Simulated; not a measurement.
# Run report: LaGe3Ir, single-point calculation

System: LaGe3Ir (I4mm, 5 atoms in the cell).
Method: DFT, PBE, plane waves, PAW, Ueff = 1 eV on Ir d, no spin polarisation.

The structure derives from a Materials Project entry. Figures and captions count atoms from 1; the log counts them from 0 in places.

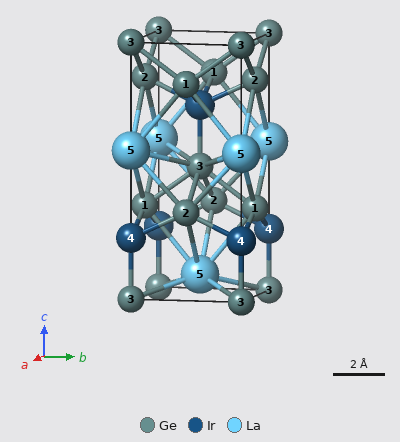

Figure 1. The input geometry (ball-and-stick view of the cell 2 times as large as that of the calculation, set on its symmetry axes, seen slightly off an axis; atoms are numbered from 1 in the order of the input). An atom can appear more than once, as a periodic image.

## Key numbers

- outcome: converged
- space group (tolerance 0.01 Å): I4mm (107)
- electrons treated: 70
- free energy: −31073.9740 eV
- Fermi energy: 13.822 eV
- gap on the k-point mesh: none (metallic)
- pressure: 0.00 GPa
- largest force (length of the vector): 0.006 eV/Å
- hardware: 8 threads of Intel Xeon (Sapphire Rapids), 32 GiB of memory available, shared host
- wall time: 11 s (CPU time 83 s)
- peak memory: 1.1 GiB

## Remarks

Settings chosen away from the usual ones: hamiltonian.hubbard set to {"sites": [{"species": "Ir", "l": "d", "u_eff": 1.0}], "double_counting": "amf"}; scf.eigensolver.kind set to davidson. Spin–orbit coupling is left out, which matters for Ir.

## Input
```yaml
crystal:
  lattice:
    - [-2.2378116238, 2.2378116238, 5.0845122801]
    - [2.2378116238, -2.2378116238, 5.0845122801]
    - [2.2378116238, 2.2378116238, -5.0845122801]
  atoms:
    - { symbol: Ge, position: [0.3425017816, 0.8425017816, 0.5] }
    - { symbol: Ge, position: [0.8425017816, 0.3425017816, 0.5] }
    - { symbol: Ge, position: [0.0005061004, 0.0005061004, 0.0] }
    - { symbol: Ir, position: [0.2385784029, 0.2385784029, 0.0] }
    - { symbol: La, position: [0.5789494235, 0.5789494235, 0.0] }
basis:
  ecutwfc: 420
kpoints:
  mp_grid: { grid: [10, 10, 10] }
hamiltonian:
  xc: pbe
  hubbard: { sites: [{ species: Ir, l: d, u_eff: 1.0 }], double_counting: amf }
scf:
  occupations: { method: gaussian, width: 0.05 }
  eigensolver: { kind: davidson }
output:
  forces: true
  eigenvalues: true
  stress: true
```

Launched with:
```bash
dft run input.yaml --threads 8 --pin off --max-ram 14336MiB --backend cpu --events-out ev --progress --plain --runs-dir out
```

## What the program printed
```
Ge: projections on atomic orbitals take those of the free atom [Ar] 3d10 4s2 4p2, of charge +0.00 (hamiltonian.pseudopotentials.projection_atoms); the dataset's partial waves leave at most 1.2e-6 of an orbital's norm unspanned inside its sphere
Ir: projections on atomic orbitals take those of the free atom [Kr 4d10 4f14] 5s2 5p6 5d7 6s2, of charge +0.00 (hamiltonian.pseudopotentials.projection_atoms); the dataset's partial waves leave at most 8.4e-5 of an orbital's norm unspanned inside its sphere
La: projections on atomic orbitals take those of the free atom [Kr 4d10] 4f0 5s2 5p6 5d1 6s2, of charge +0.00 (hamiltonian.pseudopotentials.projection_atoms); the dataset's partial waves leave at most 1.9e-5 of an orbital's norm unspanned inside its sphere
Engine: dft, x86_64-unknown-linux-gnu
Pseudopotentials: kind: paw
Pseudopotential: Ge, paw, valence charge 14, recommended cutoff 420 eV (normal), Ge.paw
Pseudopotential: Ir, paw, valence charge 17, recommended cutoff 420 eV (normal), Ir.paw
Pseudopotential: La, paw, valence charge 11, recommended cutoff 420 eV (normal), La.paw
Functional definition: PBE
  parameter kappa = 0.804
  parameter beta = 0.06672455060314922
  exchange = pbe_x(kappa = kappa, mu = beta*pi^2/3)
  correlation = pbe_c(beta = beta)
davidson cushion auto → off  (block headroom 7 ≥ Hubbard manifold empty extent 2; pin scf.eigensolver.cushion to override)
Crystal: 5 atoms, lattice volume = 101.849 Å³
Basis set: ecut = 420 eV, 1985 PW (Γ), exchange–correlation on 90×90×90 points (8 copies of the dense FFT grid, shifted against one another)
Bands: 42, of which v1, the nominal top of the filled ones, is band 35 counted from 1 (34 counted from 0)
Symmetry: 8 space group operations
Space group: I4mm (ITA 107), of the structure as read, at distance tolerance 4.7e-5 Å
k-points: 102 of 1000 (time reversal used)
Non-local potential: Ge, projectors of the file, l = 0: 2, l = 1: 2, l = 2: 3, l = 3: 1
Non-local potential: Ir, projectors of the file, l = 0: 3, l = 1: 2, l = 2: 2, l = 3: 1
Non-local potential: La, projectors of the file, l = 0: 3, l = 1: 2, l = 2: 2, l = 3: 3
PAW form: soft (Blöchl's): semilocal exchange-correlation on the pseudo side does not see the compensation charge
PAW one-centre angular grid: Ge, 590 points (default); XC on 64 Gauss nodes
PAW one-centre angular grid: Ir, 590 points (default); XC on 64 Gauss nodes
PAW one-centre angular grid: La, 590 points (default); XC on 64 Gauss nodes
Initial density: superposition of atomic densities (chi_scale 0.1, normalization cell, long waves kept (reshape's long-wave potential 0.00 eV rms))
Initial wavefunctions: pseudopotential atomic-orbital guess
Functional: x = pbe(κ = 0.804, μ = 0.2195149727645171), c = pbe(β = 0.06672455060314922)
iter 1 solved again at ethr=2.06e-2 eV; its pass at ethr=1.00e-1 eV (dr2=1.44e1 eV) is discarded
SCF iter   1: F=—  HF=-31075.609675 eV  |F-HF|=—  |Δ(HF+E_count)|=         —  Δρ=7.71e-2  dr2=1.44e1  ethr=2.06e-2  ⟨swp⟩=2.0  Hψ=19200  notcnv=0
preconditioner: auto → Kerker (q_TF=auto, 2.563 Å⁻¹)  [metal: Δε(μ)=0.003 eV  Ē_g=15.252 eV  σ=0.050 eV  W_gap=0.03  n_scr=32 (ndim 8)  ℏωp=28.5 eV  f_vac=0.000  D(μ)=3.43/eV (n_scr^D=30)]
iter 2 solved again at ethr=2.04e-3 eV; its pass at ethr=2.06e-2 eV (dr2=1.43e0 eV) is discarded
SCF iter   2: F=—  HF=-31074.331599 eV  |F-HF|=—  |Δ(HF+E_count)|=    1.28e0  Δρ=3.02e-2  dr2=1.44e0  ethr=2.04e-3  ⟨swp⟩=2.7  Hψ=20723  notcnv=0  defer=4
SCF iter   3: F=—  HF=-31074.118335 eV  |F-HF|=—  |Δ(HF+E_count)|=   2.13e-1  Δρ=1.84e-2  dr2=4.90e-1  ethr=2.04e-3  ⟨swp⟩=4.8  Hψ=9812  notcnv=0  defer=336
SCF iter   4: F=—  HF=-31074.001170 eV  |F-HF|=—  |Δ(HF+E_count)|=   1.17e-1  Δρ=7.23e-3  dr2=1.10e-1  ethr=7.01e-4  ⟨swp⟩=6.3  Hψ=13181  notcnv=0  defer=247
SCF iter   5: F=—  HF=-31073.981758 eV  |F-HF|=—  |Δ(HF+E_count)|=   1.94e-2  Δρ=4.64e-3  dr2=4.22e-2  ethr=1.57e-4  ⟨swp⟩=6.4  Hψ=11788  notcnv=0  defer=105
SCF iter   6: F=—  HF=-31073.975398 eV  |F-HF|=—  |Δ(HF+E_count)|=   6.36e-3  Δρ=1.61e-3  dr2=5.04e-3  ethr=6.04e-5  ⟨swp⟩=6.1  Hψ=11569  notcnv=0  defer=63
SCF iter   7: F=—  HF=-31073.974072 eV  |F-HF|=—  |Δ(HF+E_count)|=   1.33e-3  Δρ=5.28e-4  dr2=4.39e-4  ethr=7.20e-6  ⟨swp⟩=5.3  Hψ=13606  notcnv=0  defer=6
SCF iter   8: F=—  HF=-31073.974019 eV  |F-HF|=—  |Δ(HF+E_count)|=   5.29e-5  Δρ=2.39e-4  dr2=6.39e-5  ethr=6.27e-7  ⟨swp⟩=3.1  Hψ=10198  notcnv=0
SCF iter   9: F=—  HF=-31073.974000 eV  |F-HF|=—  |Δ(HF+E_count)|=   1.94e-5  Δρ=1.40e-4  dr2=2.69e-5  ethr=9.13e-8  ⟨swp⟩=3.8  Hψ=10095  notcnv=0
SCF iter  10: F=—  HF=-31073.973993 eV  |F-HF|=—  |Δ(HF+E_count)|=   7.02e-6  Δρ=4.35e-5  dr2=3.60e-6  ethr=3.85e-8  ⟨swp⟩=4.6  Hψ=9480  notcnv=0
SCF iter  11: F=—  HF=-31073.973992 eV  |F-HF|=—  |Δ(HF+E_count)|=   2.37e-7  Δρ=1.13e-5  dr2=1.35e-7  ethr=5.14e-9  ⟨swp⟩=5.1  Hψ=10266  notcnv=0
SCF iter  12: F=-31073.973993 eV  HF=-31073.973993 eV  |F-HF|=1.54e-9  |Δ(HF+E_count)|=   3.26e-9  Δρ=3.04e-6  dr2=1.36e-8  ethr=1.93e-10  ⟨swp⟩=4.7  Hψ=10209  notcnv=0
SCF 1 converged in 12 iterations: F = -31073.973993 eV  dr2 = 1.36e-8
  Residual-converged pass: ⟨swp⟩=3.3  Hψ=10506  notcnv=0  max |occ|·‖R‖ = 6.6e-6 eV (tolerance 6.7e-6 eV)  dr2=1.39e-8  dr2_onsite=1.10e-9  max |Δocc| = 1.2e-9
  greatest PAW one-centre occupation: 1.000 electrons in one spin orbital (limit 2), on the Ir atom at site 3 (counted from 0), in its partial waves of l = 0
```

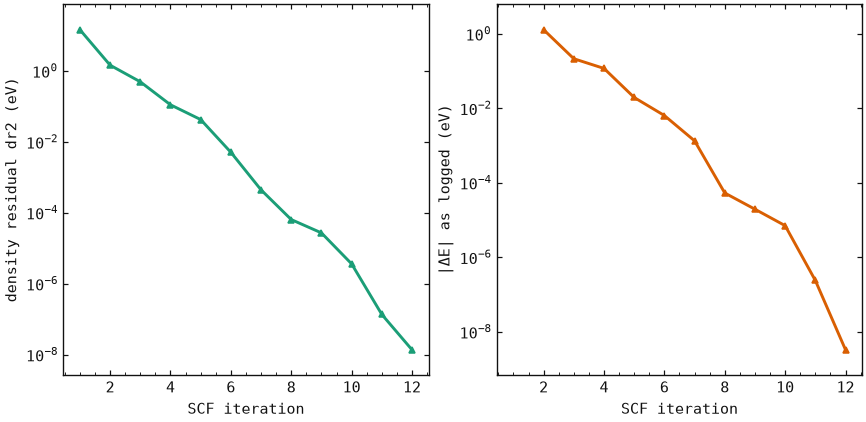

Figure 2. Convergence of the self-consistent field: density residual dr2 and size of the energy change against the SCF iteration. The residual falls at every step.

```
SCF converged after 12 iterations
Free energy (F): -31073.973993 eV
Harris-Foulkes:  -31073.973993 eV  (|F-HF|=1.54e-9)
Internal energy: -31073.972236 eV  (E = F + TS)
E sigma→0 (E₀):  -31073.973114 eV
Entropy (-TS):   -0.001757 eV (-0.351 meV/atom)
Fermi energy:    13.821708 eV
--- Per-component energies (eV) ---
  E_band       = -520.475149
  E_kinetic    = 1149.996437
  E_local      = -9060.878542  (includes V_loc(G=0)·N_el)
  E_nonlocal   = 1423.081167
  E_hartree    = 3921.565221
  E_xc         = -635.567994
  E_vxc        = -643.633448  (∫ρ·V_xc dr)
  E_hubbard    = -0.007810  (on-site DFT+U / exact-exchange correction)
  E_vhub       = -0.015620  (the Hubbard potential's part of the band-sum identity)
  E_paw        = -20698.764488  (= ΣΔE_a)
  E_vpaw       = -1232.161899  (= ΣTr[D̂ρ^β])
  E_aug_tail   = 0.001119  (compensation charges beyond the density's cutoff)
  E_ewald      = -7173.397347
  E_smearing   = -0.001757  (= −TS)
  E_closure    = -0.000000  (closes the sum)
  Σ components = -31073.973993   (vs F -31073.973993, Δ=0.00e0)
DFT+U double counting: amf (around mean field; hamiltonian.hubbard.double_counting)
--- Forces (eV/Å), atoms counted from 1 ---
  atom   1  Ge     0.00000000     0.00000000     0.00157183
  atom   2  Ge    -0.00000000     0.00000000     0.00157183
  atom   3  Ge    -0.00000000     0.00000000    -0.00333805
  atom   4  Ir     0.00000000     0.00000000     0.00582673
  atom   5  La     0.00000000     0.00000000    -0.00561103
  max |Σ_I F_I| component: 2.13e-5 eV/Å
--- Stress (GPa, compression-positive) ---
        0.023503      -0.000000      -0.000000
       -0.000000       0.023503      -0.000000
       -0.000000       0.000000      -0.059882
  P = ⅓ Tr σ = -0.0043 GPa (-0.043 kbar)
--- Band table (eV; the first three rows and the last of 102) ---
  k-point 0: bands = ["-78.2340", "-35.1737", "-35.1737", "-35.1388", "-19.0548", "-10.8971", "-10.8784", "-10.8603", "-10.8580", "-10.8580", "-10.7821", "-10.7700", "-10.7555", "-10.7555", "-10.7486", "-10.6790", "-10.6592", "-10.6283", "-10.6170", "-10.6170", "-2.8851", "-2.7386", "-2.7386", "1.8141", "6.3671", "6.4075", "9.0026", "9.0026", "9.8406", "10.6761", "11.0425", "11.1983", "12.3630", "12.3630", "13.7494", "13.7494", "15.0159", "15.0918", "15.5969", "15.6167", "15.6167", "15.7478"]
  k-point 1: bands = ["-78.2340", "-35.1738", "-35.1738", "-35.1387", "-19.0531", "-10.8957", "-10.8739", "-10.8625", "-10.8574", "-10.8573", "-10.7867", "-10.7682", "-10.7584", "-10.7556", "-10.7484", "-10.6788", "-10.6589", "-10.6292", "-10.6172", "-10.6171", "-2.8807", "-2.7676", "-2.7558", "1.9877", "6.1563", "6.3688", "8.7244", "9.1200", "10.1143", "10.9219", "11.0121", "11.1377", "12.4342", "12.5601", "12.8514", "13.4924", "15.2311", "15.3064", "15.5958", "15.5960", "15.6235", "15.7609"]
  k-point 2: bands = ["-78.2340", "-35.1741", "-35.1741", "-35.1385", "-19.0486", "-10.8922", "-10.8677", "-10.8619", "-10.8561", "-10.8560", "-10.7992", "-10.7655", "-10.7631", "-10.7557", "-10.7476", "-10.6782", "-10.6575", "-10.6311", "-10.6183", "-10.6176", "-2.8760", "-2.8244", "-2.8009", "2.4644", "5.6555", "6.2919", "8.4548", "9.3889", "10.1514", "10.5690", "11.0583", "11.5930", "11.9651", "12.3809", "12.8265", "13.5880", "15.2835", "15.5171", "15.5382", "15.6128", "15.6506", "15.7703"]
  k-point 101: bands = ["-78.2340", "-35.1737", "-35.1737", "-35.1388", "-19.0535", "-10.8980", "-10.8781", "-10.8602", "-10.8580", "-10.8580", "-10.7821", "-10.7675", "-10.7554", "-10.7554", "-10.7498", "-10.6792", "-10.6586", "-10.6291", "-10.6168", "-10.6168", "-3.0096", "-2.7454", "-2.7454", "2.6157", "5.0599", "6.2229", "9.4304", "9.4395", "9.4395", "11.0858", "11.3935", "11.3935", "11.6726", "13.5069", "14.6274", "14.6274", "14.7673", "15.1147", "15.5659", "15.5784", "15.6957", "15.6957"]
Occupation matrices written to [file]
```
